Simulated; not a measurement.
**C: the γ surface of a lattice plane**

Aim: map the energy of C (P6_3/mmc, No. 194; 12 atoms in the cell) over two coordinates, and find its wells, ridges and stiffness.

A COD entry behind a cell of this session may itself be a prediction, so a difference from it is no test against experiment.

Computed with an electronic-structure code (DFT PBEsol, scalar-relativistic, plane waves, PAW, unless a step's input says otherwise).

### Step 1. The starting structure

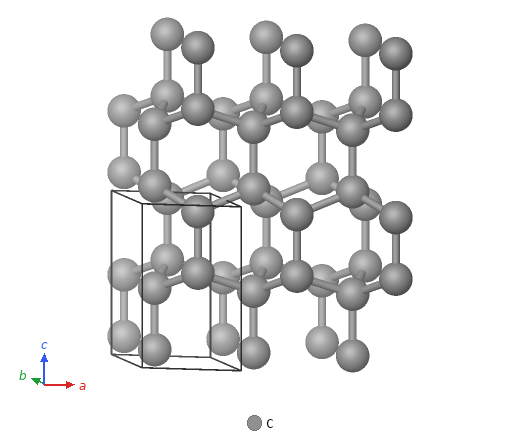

The starting structure, seen slightly off an axis (carbon grey). 3×2×2 cells are drawn.

Coordinates:

```
C
1.0
     2.52210    0.00000    0.00000
    -1.26105    2.18420    0.00000
     0.00000    0.00000    4.11860
C
4
Direct
  0.33333 0.66667 0.06250
  0.66667 0.33333 0.56250
  0.33333 0.66667 0.43750
  0.66667 0.33333 0.93750
```

The structure comes from the Crystallography Open Database.

### Step 2. Probe: one point at the start

File input.yaml:

```yaml
crystal:
  lattice:
    - [2.5220988435, 0.0, 0.0]
    - [-1.2610494217, 2.1842016693, 0.0]
    - [0.0, 0.0, 4.1186]
  atoms:
    - { symbol: C, position: [0.3333333333, 0.6666666667, 0.0625] }
    - { symbol: C, position: [0.6666666667, 0.3333333333, 0.5625] }
    - { symbol: C, position: [0.3333333333, 0.6666666667, 0.4375] }
    - { symbol: C, position: [0.6666666667, 0.3333333333, 0.9375] }
basis:
  ecutwfc: 520.0
kpoints:
  mp_grid: { grid: [9, 9, 4] }
hamiltonian:
  xc: pbesol
  pseudopotentials: { kind: paw, paw: { folder: soft_1 } }
scf:
  occupations: { method: gaussian, width: 0.1 }
output:
  forces: true
  stress: true
  eigenvalues: true
```

The run is started by

```bash
$ dft run input.yaml --threads 2 --pin off --max-ram 4096MiB --backend cpu --events-out ev --progress --plain --runs-dir out
```

What it wrote, cut to the lines that bear on the results:

```text
Warning: <dir> the record states the generating functional pbe (its physics header spells it `PBE`), which answers neither for hamiltonian.xc's functional nor for the pbesol family's — results may be inconsistent (PPs are generated against a specific XC)
Warning: RAYON_NUM_THREADS=2 ignored (pool sized by the plan → 2); use --threads N
[...]
Pseudopotentials: kind: paw
Pseudopotential: C, paw, valence charge 4, recommended cutoff 420 eV (normal), <dir>
Functional definition: PBEsol
[...]
Crystal: 4 atoms, lattice volume = 22.688 Å³
Basis set: ecut = 520 eV, 603 PW (Γ), exchange–correlation on 40×40×64 points (8 copies of the dense FFT grid, shifted against one another)
Bands: 12, of which v1, the nominal top of the filled ones, is band 8 counted from 1 (7 counted from 0)
Symmetry: 24 space group operations
[...]
SCF iter   6: F=-986.561551 eV  HF=-986.561551 eV  |F-HF|=1.15e-9  |Δ(HF+E_count)|=   3.28e-8  Δρ=7.65e-6  dr2=3.89e-9  ethr=5.50e-10  ⟨swp⟩=2.2  Hψ=1554  notcnv=0
[...]
SCF converged after 6 iterations
Free energy (F): -986.561551 eV
[...]
E sigma→0 (E₀):  -986.561551 eV
Fermi energy:    15.193065 eV
[...]
--- Forces (eV/Å), atoms counted from 1 ---
  atom   1  C      0.00000000    -0.00000000     0.03572897
  atom   2  C     -0.00000000     0.00000000     0.03572897
  atom   3  C      0.00000000    -0.00000000    -0.03572897
  atom   4  C     -0.00000000     0.00000000    -0.03572897
[...]
--- Stress (GPa, compression-positive) ---
      -11.774799       0.000000      -0.000000
       -0.000000     -11.774799      -0.000000
       -0.000000      -0.000000      13.341887
  P = ⅓ Tr σ = -3.4026 GPa (-34.026 kbar)
--- Band table (eV; the first three rows and the last of 36) ---
  k-point 0: bands = ["-8.2324", "-2.3257", "-0.1883", "10.3170", "10.3170", "13.1541", "13.6151", "13.6151", "18.3113", "18.3113", "19.3927", "21.2086"]
[...]
```

Wall time 1 s (2 threads of Arm Neoverse N1, shared host); peak memory 0.26 GiB.

The probe gives pressure -3.4 GPa, largest force 0.04 eV/Å, gap on this mesh 3.16 eV. By this gap the next run takes a mesh of 12×12×6 and a smearing of 0.02 eV.

### Step 3. The relaxation

input.yaml, as its differences from that of step 2:

```diff
@@ -13,3 +13,3 @@
 kpoints:
-  mp_grid: { grid: [9, 9, 4] }
+  mp_grid: { grid: [12, 12, 6] }
 hamiltonian:
@@ -18,3 +18,3 @@
 scf:
-  occupations: { method: gaussian, width: 0.1 }
+  occupations: { method: gaussian, width: 0.02 }
 output:
@@ -23 +23,6 @@
   eigenvalues: true
+relax:
+  adjacent_minimum: "off"
+  f_tol: 0.005
+  max_steps: 80
+  cell: { stress_tol: 0.05 }
```

The run is started by

```bash
$ dft run input.yaml --threads 2 --pin off --max-ram 4096MiB --backend cpu --events-out ev --progress --plain --runs-dir out
```

What it wrote:

```text
Warning: <dir> the record states the generating functional pbe (its physics header spells it `PBE`), which answers neither for hamiltonian.xc's functional nor for the pbesol family's — results may be inconsistent (PPs are generated against a specific XC)
Warning: RAYON_NUM_THREADS=2 ignored (pool sized by the plan → 2); use --threads N
Engine: dft, aarch64-unknown-linux-gnu
Pseudopotentials: kind: paw
Pseudopotential: C, paw, valence charge 4, recommended cutoff 420 eV (normal), <dir>
Functional definition: PBEsol
  exchange = pbesol_x
  correlation = pbesol_c
Crystal: 4 atoms, lattice volume = 22.688 Å³
Basis set: ecut = 520 eV, 603 PW (Γ), exchange–correlation on 40×40×64 points (8 copies of the dense FFT grid, shifted against one another)
Bands: 12, of which v1, the nominal top of the filled ones, is band 8 counted from 1 (7 counted from 0)
Symmetry: 24 space group operations
Space group: P63/mmc (ITA 194), of the structure as read, at distance tolerance 2.8e-5 Å
k-points: 76 of 864
Non-local potential: C, projectors of the file, l = 0: 2, l = 1: 2, l = 2: 1
PAW form: soft (Blöchl's): semilocal exchange-correlation on the pseudo side does not see the compensation charge
PAW frozen core: C, regenerated for the run's functional, and the local potential with it (the file was generated under x = pbe(κ = 0.804, μ = 0.2195149727645171), c = pbe(β = 0.06672455060314922))
PAW one-centre angular grid: C, 110 points (default); XC on 64 Gauss nodes
Initial density: superposition of atomic densities (chi_scale 0.1, normalization cell)
Initial wavefunctions: pseudopotential atomic-orbital guess
Functional: x = pbesol(κ = 0.804, μ = 0.12345679012345678), c = pbesol(β = 0.046)
SCF iter   1: F=—  HF=-987.701133 eV  |F-HF|=—  |Δ(HF+E_count)|=         —  Δρ=1.36e-1  dr2=2.94e0  ethr=3.10e-3  ⟨swp⟩=5.4  Hψ=4909  notcnv=0
preconditioner: auto → none  [insulator: Δε(μ)=4.309 eV  Ē_g=17.062 eV  σ=0.020 eV  W_gap=1.00  n_scr=2 (ndim 8)  ℏωp=31.2 eV  f_vac=0.000  D(μ)=0.00/eV (n_scr^D=0)  ε∞_Penn≈4.3]
SCF iter   2: F=—  HF=-986.677862 eV  |F-HF|=—  |Δ(HF+E_count)|=    1.02e0  Δρ=5.33e-2  dr2=3.94e-1  ethr=3.10e-3  ⟨swp⟩=2.1  Hψ=2379  notcnv=0
SCF iter   3: F=—  HF=-986.561305 eV  |F-HF|=—  |Δ(HF+E_count)|=   1.17e-1  Δρ=5.46e-3  dr2=2.11e-3  ethr=2.46e-3  ⟨swp⟩=2.8  Hψ=1793  notcnv=0
SCF iter   4: F=—  HF=-986.561790 eV  |F-HF|=—  |Δ(HF+E_count)|=   4.85e-4  Δρ=1.99e-4  dr2=3.45e-6  ethr=1.32e-5  ⟨swp⟩=2.3  Hψ=1478  notcnv=0
SCF iter   5: F=—  HF=-986.561799 eV  |F-HF|=—  |Δ(HF+E_count)|=   9.37e-6  Δρ=4.07e-5  dr2=8.56e-8  ethr=6.25e-10  ⟨swp⟩=6.1  Hψ=4813  notcnv=0
SCF iter   6: F=-986.561799 eV  HF=-986.561799 eV  |F-HF|=1.19e-9  |Δ(HF+E_count)|=   3.21e-8  Δρ=7.46e-6  dr2=3.83e-9  ethr=5.35e-10  ⟨swp⟩=2.2  Hψ=3152  notcnv=0
SCF 1 converged in 6 iterations: F = -986.561799 eV  dr2 = 3.83e-9
relax step   1: F+E_penalty+E_count = -986.56179938 eV  Δ(F+E_penalty+E_count) = +0.000e0 eV  max|allowed force component| = 3.781e-2 eV/Å  Δτ_max = 0.0000 Å  P = -3.408 GPa  Ω = 22.688 Å³  (6 SCF iters, dr2 threshold 1.00e-7 eV, accepted)
Crystal: 4 atoms, lattice volume = 22.568 Å³
Initial density: handed on by an earlier stage of this run
Initial wavefunctions: those handed on with the density
iter 1 solved again at ethr=1.06e-5 eV; its pass at ethr=3.10e-3 eV (dr2=1.70e-3 eV) is discarded
SCF iter   1: F=—  HF=-986.579094 eV  |F-HF|=—  |Δ(HF+E_count)|=         —  Δρ=4.26e-3  dr2=1.69e-3  ethr=1.06e-5  ⟨swp⟩=1.9  Hψ=7464  notcnv=0
preconditioner: auto → none  [insulator: Δε(μ)=2.815 eV  Ē_g=16.937 eV  σ=0.020 eV  W_gap=1.00  n_scr=2 (ndim 8)  ℏωp=31.3 eV  f_vac=0.000  D(μ)=0.00/eV (n_scr^D=0)  ε∞_Penn≈4.4]
SCF iter   2: F=—  HF=-986.578635 eV  |F-HF|=—  |Δ(HF+E_count)|=   4.59e-4  Δρ=1.89e-3  dr2=2.54e-4  ethr=1.06e-5  ⟨swp⟩=2.1  Hψ=1442  notcnv=0
SCF iter   3: F=—  HF=-986.578623 eV  |F-HF|=—  |Δ(HF+E_count)|=   1.22e-5  Δρ=2.21e-4  dr2=2.25e-6  ethr=1.59e-6  ⟨swp⟩=2.6  Hψ=1549  notcnv=0
SCF iter   4: F=-986.578624 eV  HF=-986.578624 eV  |F-HF|=2.03e-9  |Δ(HF+E_count)|=   1.27e-6  Δρ=8.57e-6  dr2=5.86e-9  ethr=2.50e-9  ⟨swp⟩=5.6  Hψ=4335  notcnv=0
SCF 2 converged in 4 iterations: F = -986.578624 eV  dr2 = 5.86e-9
relax step   2: F+E_penalty+E_count = -986.57862383 eV  Δ(F+E_penalty+E_count) = -1.682e-2 eV  max|allowed force component| = 4.737e-1 eV/Å  Δτ_max = 0.0077 Å  P = -1.650 GPa  Ω = 22.568 Å³  energy of the carried Pulay correction = +1.397e-5 eV  (4 SCF iters, dr2 threshold 4.00e-7 eV, accepted)
Crystal: 4 atoms, lattice volume = 22.563 Å³
Basis set: ecut = 520 eV, 591 PW (Γ), exchange–correlation on 40×40×64 points (8 copies of the dense FFT grid, shifted against one another)
iter 1 solved again at ethr=3.42e-7 eV; its pass at ethr=3.10e-3 eV (dr2=5.47e-5 eV) is discarded
SCF iter   1: F=—  HF=-986.585237 eV  |F-HF|=—  |Δ(HF+E_count)|=         —  Δρ=1.05e-3  dr2=7.24e-5  ethr=3.42e-7  ⟨swp⟩=2.4  Hψ=7218  notcnv=0
preconditioner: auto → none  [insulator: Δε(μ)=2.948 eV  Ē_g=16.938 eV  σ=0.020 eV  W_gap=1.00  n_scr=2 (ndim 8)  ℏωp=31.3 eV  f_vac=0.000  D(μ)=0.00/eV (n_scr^D=0)  ε∞_Penn≈4.4]
SCF iter   2: F=—  HF=-986.585242 eV  |F-HF|=—  |Δ(HF+E_count)|=   4.65e-6  Δρ=4.98e-4  dr2=1.33e-5  ethr=3.42e-7  ⟨swp⟩=2.0  Hψ=1466  notcnv=0
SCF iter   3: F=-986.585243 eV  HF=-986.585243 eV  |F-HF|=5.17e-8  |Δ(HF+E_count)|=   1.32e-6  Δρ=4.18e-5  dr2=7.62e-8  ethr=2.50e-9  ⟨swp⟩=3.4  Hψ=3827  notcnv=0
SCF 3 converged in 3 iterations: F = -986.585243 eV  dr2 = 7.62e-8
relax step   3: F+E_penalty+E_count = -986.58524340 eV  Δ(F+E_penalty+E_count) = -6.620e-3 eV  max|allowed force component| = 2.217e-1 eV/Å  Δτ_max = 0.0036 Å  P = -1.368 GPa  Ω = 22.563 Å³  energy of the carried Pulay correction = +1.463e-5 eV  (3 SCF iters, dr2 threshold 4.00e-7 eV, accepted)
Crystal: 4 atoms, lattice volume = 22.500 Å³
iter 1 solved again at ethr=1.99e-6 eV; its pass at ethr=3.10e-3 eV (dr2=3.18e-4 eV) is discarded
SCF iter   1: F=—  HF=-986.587167 eV  |F-HF|=—  |Δ(HF+E_count)|=         —  Δρ=1.57e-3  dr2=3.28e-4  ethr=1.99e-6  ⟨swp⟩=2.1  Hψ=6639  notcnv=0
preconditioner: auto → none  [insulator: Δε(μ)=3.074 eV  Ē_g=16.970 eV  σ=0.020 eV  W_gap=1.00  n_scr=2 (ndim 8)  ℏωp=31.3 eV  f_vac=0.000  D(μ)=0.00/eV (n_scr^D=0)  ε∞_Penn≈4.4]
SCF iter   2: F=—  HF=-986.587060 eV  |F-HF|=—  |Δ(HF+E_count)|=   1.07e-4  Δρ=6.12e-4  dr2=4.26e-5  ethr=1.99e-6  ⟨swp⟩=2.0  Hψ=1448  notcnv=0
SCF iter   3: F=-986.587047 eV  HF=-986.587047 eV  |F-HF|=7.26e-8  |Δ(HF+E_count)|=   1.25e-5  Δρ=6.32e-5  dr2=2.98e-7  ethr=2.50e-9  ⟨swp⟩=4.4  Hψ=5245  notcnv=0
SCF 4 converged in 3 iterations: F = -986.587047 eV  dr2 = 2.98e-7
relax step   4: F+E_penalty+E_count = -986.58704747 eV  Δ(F+E_penalty+E_count) = -1.804e-3 eV  max|allowed force component| = 6.415e-3 eV/Å  Δτ_max = 0.0028 Å  P = -0.060 GPa  Ω = 22.500 Å³  energy of the carried Pulay correction = +2.194e-5 eV  (3 SCF iters, dr2 threshold 4.00e-7 eV, accepted)
Crystal: 4 atoms, lattice volume = 22.498 Å³
iter 1 solved again at ethr=4.61e-9 eV; its pass at ethr=3.10e-3 eV (dr2=7.37e-7 eV) is discarded
SCF iter   1: F=—  HF=-986.587039 eV  |F-HF|=—  |Δ(HF+E_count)|=         —  Δρ=9.18e-5  dr2=7.33e-7  ethr=4.61e-9  ⟨swp⟩=2.1  Hψ=6506  notcnv=0
preconditioner: auto → none  [insulator: Δε(μ)=3.063 eV  Ē_g=16.970 eV  σ=0.020 eV  W_gap=1.00  n_scr=2 (ndim 8)  ℏωp=31.3 eV  f_vac=0.000  D(μ)=0.00/eV (n_scr^D=0)  ε∞_Penn≈4.4]
SCF iter   2: F=—  HF=-986.587050 eV  |F-HF|=—  |Δ(HF+E_count)|=   1.01e-5  Δρ=4.40e-5  dr2=1.54e-7  ethr=4.58e-9  ⟨swp⟩=1.0  Hψ=912  notcnv=0
SCF iter   3: F=-986.587050 eV  HF=-986.587050 eV  |F-HF|=2.55e-10  |Δ(HF+E_count)|=   3.04e-8  Δρ=2.02e-6  dr2=3.11e-10  ethr=7.02e-11  ⟨swp⟩=3.3  Hψ=3396  notcnv=0
SCF 5 converged in 3 iterations: F = -986.587050 eV  dr2 = 3.11e-10
relax step   5: F+E_penalty+E_count = -986.58704954 eV  Δ(F+E_penalty+E_count) = -2.065e-6 eV  max|allowed force component| = 1.243e-4 eV/Å  Δτ_max = 0.0001 Å  P = -0.006 GPa  Ω = 22.498 Å³  energy of the carried Pulay correction = +2.225e-5 eV  (3 SCF iters, dr2 threshold 1.12e-8 eV, accepted)
Initial wavefunctions: pseudopotential atomic-orbital guess (no wavefunctions were taken with the density)
iter 1 solved again at ethr=1.27e-8 eV; its pass at ethr=3.10e-3 eV (dr2=2.04e-6 eV) is discarded
SCF iter   1: F=—  HF=-986.587012 eV  |F-HF|=—  |Δ(HF+E_count)|=         —  Δρ=2.10e-5  dr2=8.18e-9  ethr=1.27e-8  ⟨swp⟩=3.6  Hψ=8091  notcnv=0
SCF iter   2: F=—  HF=-986.587022 eV  |F-HF|=—  |Δ(HF+E_count)|=   1.01e-5  Δρ=1.04e-5  dr2=1.99e-9  ethr=5.12e-11  ⟨swp⟩=2.3  Hψ=1489  notcnv=0
SCF iter   3: F=-986.587022 eV  HF=-986.587022 eV  |F-HF|=1.36e-12  |Δ(HF+E_count)|=   4.40e-9  Δρ=4.22e-7  dr2=9.82e-12  ethr=1.00e-12  ⟨swp⟩=4.0  Hψ=3660  notcnv=0
SCF 6 converged in 3 iterations: F = -986.587022 eV  dr2 = 9.82e-12
relax step   6: F+E_penalty+E_count = -986.58702196 eV  Δ(F+E_penalty+E_count) = +2.758e-5 eV  max|allowed force component| = 9.256e-5 eV/Å  Δτ_max = 0.0000 Å  P = -0.004 GPa  Ω = 22.498 Å³  stress off target by 4.69e-3 GPa  SCF on the basis re-selected at this cell (its energy is not comparable with the rows above)  (3 SCF iters)
basis re-selected at this cell: Δ(F+E_penalty+E_count) = +2.758e-5 eV, ΔP = +0.002 GPa vs the last step (what re-selecting the basis moved, of the pressure what is left beyond the Pulay correction that the steps carried, after the strain that the cell walked since its last selection, with what the two solves' SCF thresholds leave and, on support functions, any second-order correction that the steps lacked; it is no measure of the basis error at this ecutwfc). This SCF's stress stands 4.69e-3 GPa from its target on what of the cell is left free (relax.cell.stress_tol is 5.00e-2 GPa) and its largest allowed force component is 9.26e-5 eV/Å (relax.f_tol is 5.00e-3 eV/Å): within both
SCF converged after 3 iterations
Free energy (F): -986.587022 eV
Harris-Foulkes:  -986.587022 eV  (|F-HF|=1.36e-12)
Internal energy: -986.587022 eV  (E = F + TS)
E sigma→0 (E₀):  -986.587022 eV
Fermi energy:    15.299947 eV
--- Per-component energies (eV) ---
  E_band       = 70.639890
  E_kinetic    = 359.495345
  E_local      = -219.905742  (includes V_loc(G=0)·N_el)
  E_nonlocal   = 92.178363
  E_hartree    = 52.641358
  E_xc         = -189.828608
  E_vxc        = -235.178273  (∫ρ·V_xc dr)
  E_paw        = -384.309017  (= ΣΔE_a)
  E_vpaw       = -31.232497  (= ΣTr[D̂ρ^β])
  E_aug_tail   = 0.000007  (compensation charges beyond the density's cutoff)
  E_ewald      = -696.943130
  E_core_change = 0.084402  (= ΣΔE_core)
  E_smearing   = -0.000000  (= −TS)
  E_closure    = -0.000000  (closes the sum)
  Σ components = -986.587022   (vs F -986.587022, Δ=0.00e0)
--- Forces (eV/Å), atoms counted from 1 ---
  atom   1  C     -0.00000000    -0.00000000    -0.00009256
  atom   2  C      0.00000000     0.00000000    -0.00009256
  atom   3  C     -0.00000000    -0.00000000     0.00009256
  atom   4  C      0.00000000     0.00000000     0.00009256
  max |Σ_I F_I| component: 5.09e-17 eV/Å
--- Stress (GPa, compression-positive) ---
       -0.004688       0.000000       0.000000
        0.000000      -0.004688      -0.000000
        0.000000      -0.000000      -0.003999
  P = ⅓ Tr σ = -0.0045 GPa (-0.045 kbar)
--- Band table (eV; the first three rows and the last of 76) ---
  k-point 0: bands = ["-8.1929", "-2.5161", "-0.1258", "10.6438", "10.6438", "13.2641", "13.7686", "13.7686", "18.6976", "18.6976", "19.0739", "21.9645"]
  k-point 1: bands = ["-8.0037", "-3.6684", "1.3482", "10.7926", "10.7926", "12.0434", "13.4400", "13.4400", "19.0566", "19.0566", "19.7465", "21.9253"]
  k-point 2: bands = ["-7.4382", "-5.2222", "3.8488", "9.4971", "11.2250", "11.2250", "12.6985", "12.6985", "19.9206", "19.9206", "20.7656", "21.7795"]
  k-point 75: bands = ["0.1371", "0.1371", "1.1646", "1.1646", "4.0519", "4.0519", "9.4035", "9.4035", "21.1792", "21.1792", "22.6658", "22.6658"]
--- Relaxed structure (5 steps of the walk, 5 accepted, 1 SCFs on fresh bases) ---
  F+E_penalty+E_count = -986.58702196 eV   max|allowed force component| = 9.256e-5 eV/Å   (the final SCF, on the basis selected at the relaxed cell)
  cell:  # Å, volume = 22.4977 Å³
    - [2.498765488946216, -2.860043585049914e-11, -7.149184898238017e-36]
    - [-1.2493827444483394, 2.163994391541568, 3.574592449048143e-36]
    - [-1.1674654622655247e-35, 2.5901429830327655e-88, 4.160603708919957]
  atoms:
    - { symbol: C, position: [0.33333333333333326, 0.6666666666666665, 0.06279895304314181] }
    - { symbol: C, position: [0.6666666666666666, 0.33333333333333326, 0.5627989530431419] }
    - { symbol: C, position: [0.33333333333333326, 0.6666666666666665, 0.4372010469568582] }
    - { symbol: C, position: [0.6666666666666666, 0.33333333333333326, 0.937201046956858] }
```

It took 9.3 s on 2 threads of Arm Neoverse N1, shared host; peak memory 0.3 GiB.

Step by step:

```csv
step,energy from step 1 (eV/cell),largest force component (eV/Å),pressure (GPa),volume (Å³)
1,0.0000,0.0378,-3.41,22.69
2,-0.0168,0.4737,-1.65,22.57
3,-0.0234,0.2217,-1.37,22.56
4,-0.0252,0.0064,-0.06,22.50
5,-0.0253,0.0001,-0.01,22.50
6,-0.0252,0.0001,0.00,22.50
```

Step 1 is the start. Step 6 repeats the geometry before it on a plane-wave basis chosen anew for that cell, so its energy need not be comparable with the rows above.

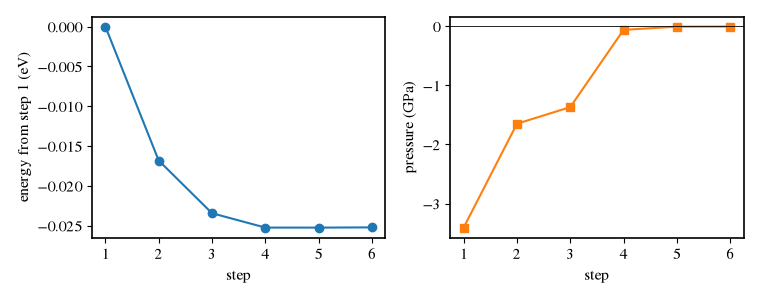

Energy and pressure along the relaxation.

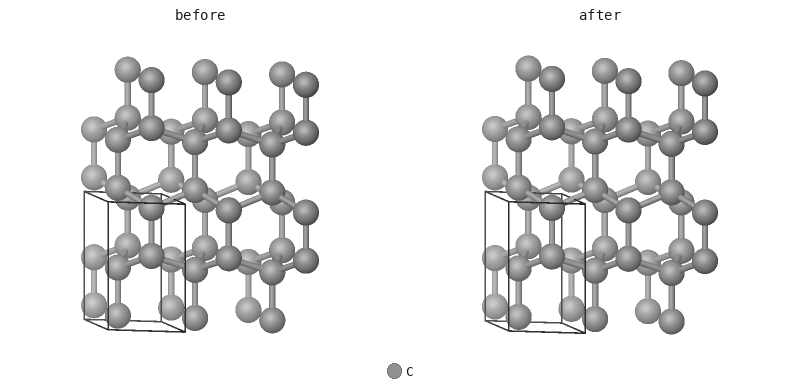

The structure before (left) and after (right) the relaxation, drawn at the same scale. The change is too small to see at this scale.

|  | before | after | change |
| --- | --- | --- | --- |
| a (Å) | 2.522 | 2.499 | -0.9 % |
| b (Å) | 2.522 | 2.499 | -0.9 % |
| c (Å) | 4.119 | 4.161 | +1.0 % |
| volume (Å³/atom) | 5.67 | 5.62 | -0.8 % |
| shortest distance (Å) | 1.544 | 1.534 | -0.7 % |
| space group (0.01 Å) | P6_3/mmc | P6_3/mmc | same |

Forces and stress were held to the start's 24 operations: a distortion of lower symmetry was not tested.

(Part 1 of 4 ends here.)
